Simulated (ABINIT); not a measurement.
# CsBr (Fm-3m): Bethe-Salpeter spectra with ABINIT, part 3 of 3

Aim: the absorption spectrum of CsBr (Fm-3m) with electron-hole interaction, and what each part of the kernel does.

ABINIT 10.8.3.22 (patched build); LDA and many-body steps on it, plane waves. Known limits of the many-body steps: not at the basis limit; no spin-orbit coupling; coarse k mesh; bindings not settled in the k mesh.

So far. Step 12 (Empty states on the mesh, 4×4×4 mesh, 22 bands): On this mesh the gap is 4.043 eV.

### 14. Screening cutoff above the file's

Level of this step: Bethe-Salpeter equation on LDA with a scissors shift, plane waves, norm-conserving pseudopotentials (ABINIT).

File run.abi:

```
acell 3*1.0 Angstrom
rprim 
  -0.000000000000 3.661035059300 3.661035059300
  3.661035059300 -0.000000000000 3.661035059300
  3.661035059300 3.661035059300 -0.000000000000
ntypat 2
znucl 55 35
natom 2
typat 1 2
xred 
  0.000000000000 0.000000000000 0.000000000000
  0.500000000000 0.500000000000 0.500000000000
pp_dirpath "pseudos"
pseudos "Cs.upf, Br.upf"
ecut 18
ngkpt 2 2 2
nshiftk 1
shiftk 0 0 0
kptopt 1
chksymbreak 0
istwfk *1
occopt 1
irdwfk 1
optdriver 99
bs_calctype 1
mbpt_sciss 2.194 eV
bs_loband 6
nband 10
bs_exchange_term 1
bs_coulomb_term 11
bs_coupling 0
bs_algorithm 1
bs_freq_mesh 0 9 0.05 eV
zcut 0.15 eV
ecuteps 10.8
ecutwfn 12
inclvkb 2
irdscr 1
indata_prefix "in"
outdata_prefix "out"
tmpdata_prefix "tmp"
```

The run is started by

```
abinit run.abi > log
```

Numbers of over 12 decimals in the logs are rounded to 6 here.

Output:

```text
.Version 10.8.3.22 of ABINIT. v10.8.2 released Aug 2026.

 Symmetries : space group Fm -3 m (#225); Bravais cF (face-center cubic)
[... echo of the input left out ...]
== DATASET  1 ==================================================================
-   mpi_nproc: 1, omp_nthreads: -1 (-1 if OMP is not activated)

--- !DatasetInfo
iteration_state: {dtset: 1, }
dimensions: {natom: 2, nkpt: 3, mband: 10, nsppol: 1, nspinor: 1, nspden: 1, mpw: 1363, }
cutoff_energies: {ecut:  12.0, pawecutdg:  -1.0, }
electrons: {nelect:   1.60000000E+01, charge:   0.00000000E+00, occopt:   1.00000000E+00, tsmear:   1.00000000E-02, }

 Exciton: Calculation of dielectric properties by solving the Bethe-Salpeter equation
 in frequency domain and reciprocal space on a transitions basis set.
 Based on a program developed by L. Reining, V. Olevano, F. Sottile,
 S. Albrecht, and G. Onida. Incorporated in ABINIT by M. Giantomassi.

.Using double precision arithmetic ; gwpc =  8

[... cell and pseudopotentials left out ...]
--------------------------------------------------------------------------------

 ==== K-mesh for the wavefunctions ====
 Number of points in the irreducible wedge :     3
[... list of points left out ...]
 Together with 48 symmetry operations and time-reversal symmetry
 yields     8 points in the full Brillouin Zone.

 ==== Q-mesh for the screening function ====
 Number of points in the irreducible wedge :     3
[... list of points left out ...]
 Together with 48 symmetry operations and time-reversal symmetry
 yields     8 points in the full Brillouin Zone.

 vcoul_init : cutoff-mode = AUXILIARY_FUNCTION
 q-points for optical limit:   1
     1)      0.000010    0.000020    0.000030
 setmesh: FFT mesh size selected  =    24x   24x   24
[...]
average of density, n =  0.024156
 r_s =    2.1460
 omega_plasma =   14.9924 [eV]

. Writing resonant excitonic Hamiltonian on file out_BSR; file size=   0.00 [Gb].
 Direct diagonalization of the resonant excitonic Hamiltonian, Matrix size= 48
. Using LAPACK sequential version.
 Excitonic eigenvalues in eV up to n=   32
   4.71944   4.72562   4.72568   5.67738   5.68144   5.68976   5.72919   5.75181
   5.75370   5.78044   5.79772   5.81823   7.10506   7.12309   7.12945   7.13752
   7.15841   7.16463   7.23813   7.23853   7.32740   7.37463   7.41137   7.41174
   7.59304   7.60356   7.60391   7.63487   7.63580   7.66750   7.67274   7.67279

 First excitonic eigenvalue=    4.72 [eV]
 Last  excitonic eigenvalue=    8.71 [eV]

 GW  direct gap       6.13  0.00 [eV]
 EXC direct gap       4.72  0.00 [eV]
 EXC binding energy   1.41  0.00 [eV]

 Excitonic eigenvalues up to the GW energy gap [eV]
  1 (  4.72  0.00)
  2 (  4.73  0.00)
  3 (  4.73  0.00)
[...]
11 (  5.80  0.00)
 12 (  5.82  0.00)

 Macroscopic dielectric function:
 omega [eV] <KS_RPA_nlf>  <GW_RPA_nlf>  <BSE>
   0.0000   1.8823   0.0000   1.6195   0.0000   1.8029   0.0000
   0.0500   1.8824   0.0005   1.6195   0.0002   1.8030   0.0004
   0.1000   1.8827   0.0011   1.6196   0.0003   1.8032   0.0008
[...]
0.4000   1.8881   0.0044   1.6213   0.0014   1.8071   0.0032
   0.4500   1.8897   0.0050   1.6218   0.0016   1.8082   0.0036

 Writing KS-RPA macroscopic dielectric function without local fields to file: out_RPA_NLF_MDF
 Writing GW-RPA macroscopic dielectric function without local fields to file: out_GW_NLF_MDF
 Writing EXC Macroscopic dielectric function to file: out_EXC_MDF

== END DATASET(S) ==============================================================
================================================================================

 -outvars: echo values of variables after computation  --------
           etotal      0.0000000000E+00
            nband          10
             nkpt           3
          spgroup         225
 [... the other variables as echoed above ...]

 Calculation completed.
```

Run time: 2.2 s. Hardware: 1 MPI rank of Arm Neoverse V2, shared host; peak memory 0.07 GiB.

The run ended normally, though the input holds a fault or crude settings.

The fault put into this input: screening cutoff above the file's.

### 15. The runs together

Times are wall times on 1 MPI rank of Arm Neoverse V2, shared host, good to a factor of about two.

| run | mesh | transitions | broadening (eV) | direct gap (eV) | lowest state (eV) | binding (eV) | mesh cell's term (eV) | tallest peak (eV) | height | time |
| --- | --- | --- | --- | --- | --- | --- | --- | --- | --- | --- |
| excitons | 2×2×2 | 144 | 0.15 | 6.133 | 4.718 | 1.415 | 1.647 | 7.10 | 6.28 | 3.9 s |
| triplet (no exchange term) | 2×2×2 | 96 | 0.15 | 6.133 | 4.645 | 1.488 | 1.647 | - | - | 2.9 s |
| beyond Tamm-Dancoff | 2×2×2 | 96 | 0.15 | 6.133 | 4.720 | 1.413 | 1.647 | 4.70 | 5.63 | 3.6 s |
| RPA with local fields (no direct term) | 2×2×2 | 144 | 0.15 | 6.133 | - | - | - | 10.90 | 5.09 | 2.6 s |
| model screening | 2×2×2 | 144 | 0.15 | 6.133 | - | - | 1.647 | 7.20 | 6.66 | 4.6 s |
| denser, shifted k mesh (4×4×4) | 4×4×4 | 1152 | 0.15 | 6.236 | - | - | 0.823 | 8.50 | 3.86 | 1.7 min |
| denser, shifted k mesh (4×4×4) | 4×4×4 | 1152 | 0.15 | 6.236 | - | - | 0.823 | 8.50 | 3.86 | 1.8 min |

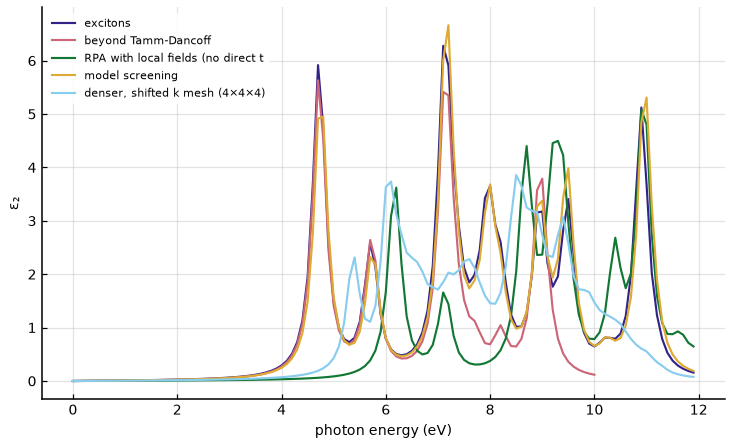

The spectra of the runs.

### 16. What came out

```yaml
excitons: lowest state 4.718 eV (not settled in the k mesh)
triplet_no_exchange_term: lowest state 4.645 eV (not settled in the k mesh)
beyond_tamm_dancoff: lowest state 4.720 eV (not settled in the k mesh)
rpa_with_local_fields_no_direct_term: tallest peak 10.9 eV
model_screening: tallest peak 7.2 eV
denser_shifted_k_mesh_4x4x4: tallest peak 8.5 eV
denser_shifted_k_mesh_4x4x4: tallest peak 8.5 eV
```

What this shows: On the 2×2×2 mesh the lowest exciton lies at 4.718 eV, 1.415 eV below the direct gap; one cell of the mesh carries a screened Coulomb term of 1.65 eV, so this binding is not shown settled. Triplet (no exchange term), against «excitons (2×2×2)»: the lowest state moves by −0.073 eV (keys changed: nband, bs_exchange_term and bs_freq_mesh). Triplets are dark. Beyond Tamm-Dancoff, against «excitons (2×2×2)»: the lowest state stays within 0.01 eV (keys changed: nband, bs_coupling and bs_freq_mesh). RPA with local fields (no direct term), against «excitons (2×2×2)»: the tallest peak goes from 7.10 eV to 10.90 eV (keys changed: bs_coulomb_term, bs_algorithm, bs_haydock_niter and bs_haydock_tol). Model screening, against «excitons (2×2×2)»: the tallest peak goes from 7.10 eV to 7.20 eV (keys changed: bs_coulomb_term, bs_algorithm, irdscr, mdf_epsinf, irdden, bs_haydock_niter and bs_haydock_tol). Denser, shifted k mesh (4×4×4), against «model screening (2×2×2)»: the tallest peak goes from 7.20 eV to 8.50 eV (keys changed: ngkpt, shiftk, kptopt and ecuteps). Denser, shifted k mesh (4×4×4), against «denser, shifted k mesh (4×4×4)»: the tallest peak stays. For «beyond Tamm-Dancoff» the program prints the energy to 0.01 eV alone, so further digits and smaller shifts mean nothing. A rigid shift treats all transitions alike. In the G0W0 table the openings from the upper filled bands to the empty bands at the same k run from +2.19 to +2.45 eV (median +2.45), where the shift is +2.19 eV, so peaks stand off by such differences. Lines within a few meV of each other can be one level split by numerical noise, or distinct levels. Screening is static and electronic alone, and only transitions inside the band window count. The 2×2×2 mesh is coarse for this cell, which bears on the long-range parts of exchange and screening. The many-body steps are scalar-relativistic: spin-orbit coupling is not in them.

[Paths, hosts, dates, memory and timing lines, banners, echoed tables and standing remarks are left out of the program output.]

[Logs are printed without paths, hosts, clocks, repeated set-up lines and the standing remarks that a program may print on its own settings, such as how far it seeks lower states.]

[Runs of the session that timed out or met a known fault of the program may be left out.]

[Hosts, paths, dates, database ids (printed as entryN), source tags and the programs' standing remarks are cut or masked in the printed files.]

[G0W0 gaps are taken among the corrected bands and points alone; a level outside them can change the order at an edge.]

[Where the unnamed code stands beside ABINIT at settings called matched, ABINIT's density can come from a denser mesh and the files from another edition; pairs whose starting gaps differed by over 0.03 eV were left out, so agreement reads better than it is.]
